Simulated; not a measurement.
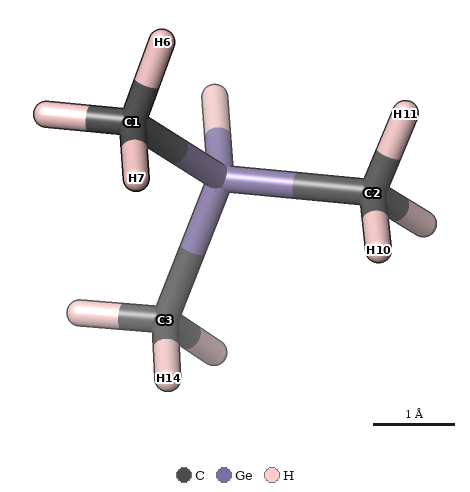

The structure as given in the input (stick view, seen at a tilt; atoms are numbered from 1 in the order of the input). Sticks mark near contacts. Bond lengths as drawn: C–Ge 1.97 Å, C–H 1.11 Å and Ge–H 1.56 Å.

Run report: C3H10Ge, single-point calculation

- system: C3H10Ge
- method: RKS BLYP-d4/def2-TZVP

The geometry comes from this level: PBE-D4/def2-SVP.

### The input
```yaml
crystal:
  periodic: [false, false, false]
  atoms:
    - {symbol: C, position_ang: [1.862271, 0.005305, -0.126705]}
    - {symbol: C, position_ang: [-0.936551, 1.610111, -0.120534]}
    - {symbol: C, position_ang: [-0.926893, -1.616157, -0.113288]}
    - {symbol: Ge, position_ang: [0.001848, 0.001207, 0.524779]}
    - {symbol: H, position_ang: [0.007089, 0.004565, 2.085397]}
    - {symbol: H, position_ang: [2.404726, 0.899862, 0.238422]}
    - {symbol: H, position_ang: [1.881258, 0.014716, -1.235026]}
    - {symbol: H, position_ang: [2.403166, -0.896310, 0.223106]}
    - {symbol: H, position_ang: [-1.984305, 1.624900, 0.239786]}
    - {symbol: H, position_ang: [-0.949060, 1.629181, -1.228820]}
    - {symbol: H, position_ang: [-0.432496, 2.529512, 0.237843]}
    - {symbol: H, position_ang: [-1.975956, -1.633205, 0.243100]}
    - {symbol: H, position_ang: [-0.420075, -2.530759, 0.253391]}
    - {symbol: H, position_ang: [-0.935012, -1.642927, -1.221451]}
basis:
  gaussian: {orbitals: def2-TZVP, nuclear_model: gaussian}
hamiltonian: {xc: {name: BLYP}, dispersion: d4}
scf: {lower_state_search: off}
```

Run on 4 threads of Arm Neoverse V1, 23 GiB of memory available, shared host.

Run as:
```bash
dft run in.yaml --threads 4 --pin off --events-out ev --progress --plain --max-ram 4787MiB
```

### The program's output
```
Functional definition: BLYP
  name "BLYP"
  cite "Becke, Phys. Rev. A 38, 3098 (1988) doi:10.1103/PhysRevA.38.3098"
  cite "Lee, Yang & Parr, Phys. Rev. B 37, 785 (1988) doi:10.1103/PhysRevB.37.785"
  parameter beta = 0.0042
  parameter a = 0.04918
  parameter b = 0.132
  parameter c = 0.2533
  parameter d = 0.349
  exchange = b88_x(beta = beta)
  correlation = lyp_c(a = a, b = b, c = c, d = d)
these checks for a lower state are left out or cut short: stability, starts, cluster_reference, orbital_swaps, neighbouring_geometries, increment
1338 factors; their error is unknown
mean field evaluation 1: about -59768.4049 eV, gradient 1.1e2 eV
mean field evaluation 2: about -59730.3007 eV, gradient 1.5e2 eV
mean field evaluation 4: about -59793.0953 eV, gradient 7.0e0 eV
mean field evaluation 8: about -59793.2425 eV, gradient 1.3e-1 eV
mean field evaluation 16: about -59793.2008 eV, gradient 5.1e-4 eV
mean field -59793.20075120 eV, -2197.3595983195 hartree, gradient 1.1e-6 eV, S^2 0.000000; 0 other end points of the search recorded, 0 dependent functions left out
reference -59793.20116346 eV, -2197.3596134699 hartree; 30, 30 occupied and 171, 171 virtual orbitals, 1338 factors
Total energy: -59793.74525498 eV, -2197.3796084642 hartree
Checks for a lower state left out: stability, starts, cluster_reference, orbital_swaps, neighbouring_geometries, increment
```

### Results in brief

| quantity | value |
| --- | --- |
| outcome | converged |
| total energy | −59793.7453 eV |
| mean-field energy | −59793.2012 eV |
| dispersion energy | −0.5441 eV |
| wall time | 1.2 s (CPU time 4.2 s) |
| peak memory | 0.24 GiB |
